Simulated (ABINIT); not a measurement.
**Geometry relaxation, with input and output: Cu (part 1 of 3)**

System: Cu (Cmcm, 2 atoms in the cell).
Method: Kohn-Sham DFT of a periodic cell, r2SCAN, JTH PAW PBE v2.0, no spin polarisation (ABINIT 10.8.3).

The structure derives from a Materials Project entry.

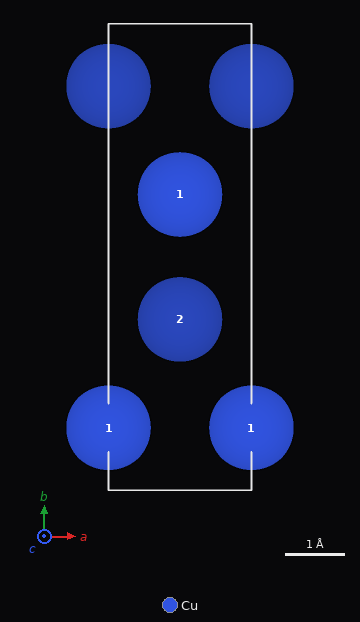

Fig. 1: The input geometry (spheres-only view of the cell 2 times as large as that of the calculation, set on its symmetry axes, along the c axis; atoms are numbered from 1 in the order of the input). An atom can appear more than once, as a periodic image.

## Input
```
pp_dirpath "./"
pseudos "Cu.GGA_PBE-JTH.xml"

acell 3*1.0
rprim
     2.3025626669    -7.5142654076     0.0000000000
     2.3025626669     7.5142654076     0.0000000000
     0.0000000000     0.0000000000     4.6780085622
ntypat 1
znucl 29
natom 2
typat 1 1
xcart
     1.2184636900    -2.9117692036     1.8566216426
     1.2184636900     2.9117692036     0.6188738809 Angstrom
chkprim 0
chksymtnons 0
tolsym 1.0e-6

ecut 31.0
pawecutdg 53.0

kptopt 1
ngkpt 7 7 7
nshiftk 1
shiftk 0.0 0.0 0.0

ixc -497498
usekden 1
pawxcdev 0

nband 23
occopt 3
tsmear 0.00183747

nstep 100
tolvrs 1.0e-7

iomode 3
prtwf 0
prtden 0
prteig 0
prtebands 0
enunit 1

ionmov 2
ntime 60
tolmxf 0.0005
optcell 2
dilatmx 1.08
ecutsm 0.5
```

Run as:
```bash
mpirun --bind-to none -np 4 abinit run.abi > log 2>&1
```

## The program's output
```
.Version 10.8.3 of ABINIT
 Symmetries : space group Cm c m (# 63); Bravais oC (1-face-center ortho.)
================================================================================
 Values of the parameters that define the memory need of the present run
     intxc =       0    ionmov =       2      iscf =      17    lmnmax =      18
     lnmax =       6     mgfft =      45  mpssoang =       3    mqgrid =    3001
     natom =       2  nloc_mem =       2    nspden =       1   nspinor =       1
    nsppol =       1      nsym =       8    n1xccc =       1    ntypat =       1
    occopt =       3   xclevel =       2
       mpw =        1703          nfft =       54675          nkpt =          64
Pmy_natom=         1
 PAW method is used; the additional fine FFT grid is defined by:
   mgfftf=        60    nfftf =    129600
================================================================================
================================================================================

--------------------------------------------------------------------------------
------------- Echo of variables that govern the present computation ------------
--------------------------------------------------------------------------------
 -outvars: echo values of preprocessed input variables --------
            acell      1.0000000000E+00  1.0000000000E+00  1.0000000000E+00 Bohr
              amu      6.35460000E+01
          chkprim           0
      chksymtnons           0
          dilatmx      1.08000000E+00
             ecut      3.10000000E+01 Hartree
           ecutsm      5.00000000E-01 Hartree
           enunit           1
           ionmov           2
                       outvar_i_n : Printing only first  50 k-points.
              ixc     -497498
                       outvar_i_n : Printing only first  50 k-points.
         kptrlatt        7    0    0      0    7    0      0    0    7
          kptrlen      3.22358773E+01
            natom           2
            nband          23
            ngfft          45      45      27
          ngfftdg          60      60      36
             nkpt          64
            nstep         100
             nsym           8
            ntime          60
           ntypat           1
                       prtocc : prtvol=0, do not print more k-points.
           occopt           3
          optcell           2
        pawecutdg      5.30000000E+01 Hartree
         pawxcdev           0
           prtden           0
        prtebands           0
           prteig           0
          prtkden           1
            prtwf           0
            rprim      2.3025626669E+00 -7.5142654076E+00  0.0000000000E+00
                       2.3025626669E+00  7.5142654076E+00  0.0000000000E+00
                       0.0000000000E+00  0.0000000000E+00  4.6780085622E+00
          spgroup          63
           tolmxf      5.00000000E-04
           tolsym      1.00000000E-06
           tolvrs      1.00000000E-07
           tsmear      1.83747000E-03 Hartree
            typat      1  1
          usekden           1
           useylm           1
                       outvars : Printing only first  50 k-points.
           xangst      1.2184636900E+00 -2.9117692036E+00  1.8566216422E+00
                       1.2184636900E+00  2.9117692036E+00  6.1887388129E-01
            xcart      2.3025626685E+00 -5.5024463367E+00  3.5085064232E+00
                       2.3025626685E+00  5.5024463367E+00  1.1695021421E+00
             xred      8.6613335059E-01  1.3386665009E-01  7.5000000033E-01
                       1.3386665009E-01  8.6613335059E-01  2.5000000033E-01
            znucl       29.00000

================================================================================

 chkinp: Checking input parameters for consistency.

================================================================================
== DATASET  1 ==================================================================

--- !DatasetInfo
iteration_state: {dtset: 1, }
dimensions: {natom: 2, nkpt: 64, mband: 23, nsppol: 1, nspinor: 1, nspden: 1, mpw: 1703, }
cutoff_energies: {ecut:  31.0, pawecutdg:  53.0, }
electrons: {nelect:   3.80000000E+01, charge:   0.00000000E+00, occopt:   3.00000000E+00, tsmear:   1.83747000E-03, }
meta: {optdriver: 0, ionmov: 2, optcell: 2, iscf: 17, paral_kgb: 0, }
...

 Real(R)+Recip(G) space primitive vectors, cartesian coordinates (Bohr,Bohr^-1):
 R(1)=  2.3025627 -7.5142654  0.0000000  G(1)=  0.2171494 -0.0665401  0.0000000
 R(2)=  2.3025627  7.5142654  0.0000000  G(2)=  0.2171494  0.0665401  0.0000000
 R(3)=  0.0000000  0.0000000  4.6780086  G(3)=  0.0000000  0.0000000  0.2137662
 Unit cell volume ucvol=  1.6187844E+02 bohr^3
 Angles (23,13,12)=  9.00000000E+01  9.00000000E+01  1.45927198E+02 degrees

 Coarse grid specifications (used for wave-functions):

 getcut: wavevector=  0.0000  0.0000  0.0000  ngfft=  45  45  27
         ecut(hartree)=     36.158   => boxcut(ratio)=   2.05325

 Fine grid specifications (used for densities):

 getcut: wavevector=  0.0000  0.0000  0.0000  ngfft=  60  60  36
         ecut(hartree)=     61.819   => boxcut(ratio)=   2.15708

--- Pseudopotential description ------------------------------------------------
- pspini: atom type   1  psp file is ./Cu.GGA_PBE-JTH.xml
 Pseudopotential format is: paw10
 basis_size (lnmax)=  6 (lmn_size= 18), orbitals=   0   0   1   1   2   2
 Spheres core radius: rc_sph= 2.00090475
 Shapefunction is SIN type: shapef(r)=[sin(pi*r/rshp)/(pi*r/rshp)]**2
 Radius for shape functions =  1.80603571
 Compensation charge density is not taken into account in XC energy/potential

   2.82807967E+03                                ecore*ucvol(ha*bohr**3)
--------------------------------------------------------------------------------

================================================================================

=== [ionmov= 2] Broyden-Fletcher-Goldfarb-Shanno method (forces)
================================================================================

--- Iteration: ( 1/60) Internal Cycle: (1/1)
--------------------------------------------------------------------------------

---SELF-CONSISTENT-FIELD CONVERGENCE--------------------------------------------

--- !BeginCycle
iteration_state: {dtset: 1, itime: 1, icycle: 1, }
solver: {iscf: 17, nstep: 100, nline: 4, wfoptalg: 10, }
tolerances: {tolvrs: 1.00E-07, }
...

     iter   Etot(hartree)      deltaE(h)  residm     nres2
 ETOT  1  -382.25923040336    -3.823E+02 4.125E+01 4.589E+01
 ETOT  2  -385.93975527016    -3.681E+00 9.531E-02 5.314E+00
 ETOT  3  -385.95722233603    -1.747E-02 2.670E-02 1.624E+00
 ETOT  4  -385.95636484361     8.575E-04 1.040E-02 2.784E-01
 ETOT  5  -385.95662323842    -2.584E-04 6.462E-03 5.746E-01
 ETOT  6  -385.95609488901     5.283E-04 5.398E-03 3.390E-03
 ETOT  7  -385.95613909562    -4.421E-05 1.645E-03 3.752E-03
 ETOT  8  -385.95614251388    -3.418E-06 9.779E-04 5.129E-03
 ETOT  9  -385.95613765411     4.860E-06 3.068E-04 2.923E-04
 ETOT 10  -385.95613774992    -9.580E-08 2.035E-04 1.527E-05
 ETOT 11  -385.95613776180    -1.188E-08 1.458E-04 9.509E-06
 ETOT 12  -385.95613775674     5.054E-09 8.210E-05 2.051E-06
 ETOT 13  -385.95613775616     5.845E-10 1.096E-04 6.665E-08

 At SCF step   13       nres2   =  6.66E-08 < tolvrs=  1.00E-07 =>converged.

Result for kinetic energy density :

--------------------------------------------------------------------------------
 Total kinetic energy density [Ha/Bohr^3]
)     Maximum=    1.2486E+00  at reduced coord.    0.8667    0.1333    0.7500
)     Minimum=    6.5773E-03  at reduced coord.    0.4500    0.5333    0.2500
   Integrated=    2.1980E+01
--------------------------------------------------------------------------------

 Cartesian components of stress tensor (hartree/bohr^3)
  sigma(1 1)= -6.24771701E-05  sigma(3 2)=  0.00000000E+00
  sigma(2 2)=  2.68208596E-05  sigma(3 1)=  0.00000000E+00
  sigma(3 3)= -6.82335125E-05  sigma(2 1)=  0.00000000E+00

--- !ResultsGS
iteration_state: {dtset: 1, itime: 1, icycle: 1, }
comment   : Summary of ground state results
lattice_vectors:
- [  2.3025627,  -7.5142654,   0.0000000, ]
- [  2.3025627,   7.5142654,   0.0000000, ]
- [  0.0000000,   0.0000000,   4.6780086, ]
lattice_lengths: [   7.85913,    7.85913,    4.67801, ]
lattice_angles: [ 90.000,  90.000, 145.927, ] # degrees, (23, 13, 12)
lattice_volume:   1.6187844E+02
convergence: {deltae:  5.845E-10, res2:  6.665E-08, residm:  1.096E-04, diffor: null, }
etotal    :  -3.85956138E+02
entropy   :   0.00000000E+00
fermie    :   2.48865650E-01
cartesian_stress_tensor: # hartree/bohr^3
- [ -6.24771701E-05,   0.00000000E+00,   0.00000000E+00, ]
- [  0.00000000E+00,   2.68208596E-05,   0.00000000E+00, ]
- [  0.00000000E+00,   0.00000000E+00,  -6.82335125E-05, ]
pressure_GPa:   1.0188E+00
xred      :
- [  8.6613E-01,   1.3387E-01,   7.5000E-01, Cu]
- [  1.3387E-01,   8.6613E-01,   2.5000E-01, Cu]
cartesian_forces: # hartree/bohr
- [ -7.44317204E-20,   3.68739603E-04,  -0.00000000E+00, ]
- [  7.44317204E-20,  -3.68739603E-04,  -0.00000000E+00, ]
force_length_stats: {min:   3.68739603E-04, max:   3.68739603E-04, mean:   3.68739603E-04, }
...

 Integrated electronic density in atomic spheres:
 ------------------------------------------------
 Atom  Sphere_radius  Integrated_density
    1        2.00090         17.40317255
    2        2.00090         17.40317255

---OUTPUT-----------------------------------------------------------------------

 Cartesian coordinates (xcart) [bohr]
  2.30256266846300E+00 -5.50244633665662E+00  3.50850642321286E+00
  2.30256266846300E+00  5.50244633665662E+00  1.16950214211286E+00
 Reduced coordinates (xred)
  8.66133350586216E-01  1.33866650092593E-01  7.50000000334086E-01
  1.33866650092593E-01  8.66133350586216E-01  2.50000000334086E-01
 Cartesian forces (fcart) [Ha/bohr]; max,rms= 3.68740E-04 2.12892E-04 (free atoms)
 -7.44317204398700E-20  3.68739603081946E-04 -0.00000000000000E+00
  7.44317204398700E-20 -3.68739603081946E-04 -0.00000000000000E+00
 Gradient of E wrt nuclear positions in reduced coordinates (gred)
  2.77080724385082E-03 -2.77080724385082E-03 -0.00000000000000E+00
 -2.77080724385082E-03  2.77080724385082E-03 -0.00000000000000E+00
 Scale of Primitive Cell (acell) [bohr]
  1.00000000000000E+00  1.00000000000000E+00  1.00000000000000E+00
 Real space primitive translations (rprimd) [bohr]
  2.30256266690000E+00 -7.51426540760000E+00  0.00000000000000E+00
  2.30256266690000E+00  7.51426540760000E+00  0.00000000000000E+00
  0.00000000000000E+00  0.00000000000000E+00  4.67800856220000E+00
 Unitary Cell Volume (ucvol) [Bohr^3]=  1.61878435108808E+02
 Angles (23,13,12)= [degrees]
  9.00000000000000E+01  9.00000000000000E+01  1.45927198012402E+02
 Lengths [Bohr]
  7.85913350509174E+00  7.85913350509174E+00  4.67800856220000E+00
 Stress tensor in cartesian coordinates (strten) [Ha/bohr^3]
 -6.24771701461801E-05  0.00000000000000E+00  0.00000000000000E+00
  0.00000000000000E+00  2.68208595842895E-05  0.00000000000000E+00
  0.00000000000000E+00  0.00000000000000E+00 -6.82335124678191E-05
 Total energy (etotal) [Ha]= -3.85956137756159E+02

--- Iteration: ( 2/60) Internal Cycle: (1/1)
--------------------------------------------------------------------------------

---SELF-CONSISTENT-FIELD CONVERGENCE--------------------------------------------

--- !BeginCycle
iteration_state: {dtset: 1, itime: 2, icycle: 1, }
solver: {iscf: 17, nstep: 100, nline: 4, wfoptalg: 10, }
tolerances: {tolvrs: 1.00E-07, }
...

     iter   Etot(hartree)      deltaE(h)  residm     nres2
 ETOT  1  -385.95674855235    -3.860E+02 1.353E-02 1.164E+00
 ETOT  2  -385.95840543552    -1.657E-03 2.921E-04 2.443E+00
 ETOT  3  -385.95607823883     2.327E-03 1.216E-03 5.599E-02
 ETOT  4  -385.95616974070    -9.150E-05 5.422E-05 3.207E-03
 ETOT  5  -385.95617541842    -5.678E-06 2.204E-04 3.996E-04
 ETOT  6  -385.95617557307    -1.546E-07 3.420E-05 1.765E-04
 ETOT  7  -385.95617554981     2.326E-08 8.288E-05 5.115E-06
 ETOT  8  -385.95617556554    -1.572E-08 2.544E-05 1.564E-07
 ETOT  9  -385.95617556679    -1.257E-09 5.598E-05 2.620E-08

 At SCF step    9       nres2   =  2.62E-08 < tolvrs=  1.00E-07 =>converged.

Result for kinetic energy density :

--------------------------------------------------------------------------------
 Total kinetic energy density [Ha/Bohr^3]
)     Maximum=    1.2486E+00  at reduced coord.    0.8667    0.1333    0.7500
)     Minimum=    6.5202E-03  at reduced coord.    0.4500    0.5333    0.2500
   Integrated=    2.1977E+01
--------------------------------------------------------------------------------

 Cartesian components of stress tensor (hartree/bohr^3)
  sigma(1 1)= -4.30167147E-05  sigma(3 2)=  0.00000000E+00
  sigma(2 2)=  3.40805602E-05  sigma(3 1)=  0.00000000E+00
  sigma(3 3)= -4.92882046E-05  sigma(2 1)=  0.00000000E+00
```

The r2SCAN cell relaxation behind this (2 atoms in its input) needed 7.7 min of wall time on 4 MPI ranks of Arm Neoverse V2. The host was shared with other jobs, which can slow a run.
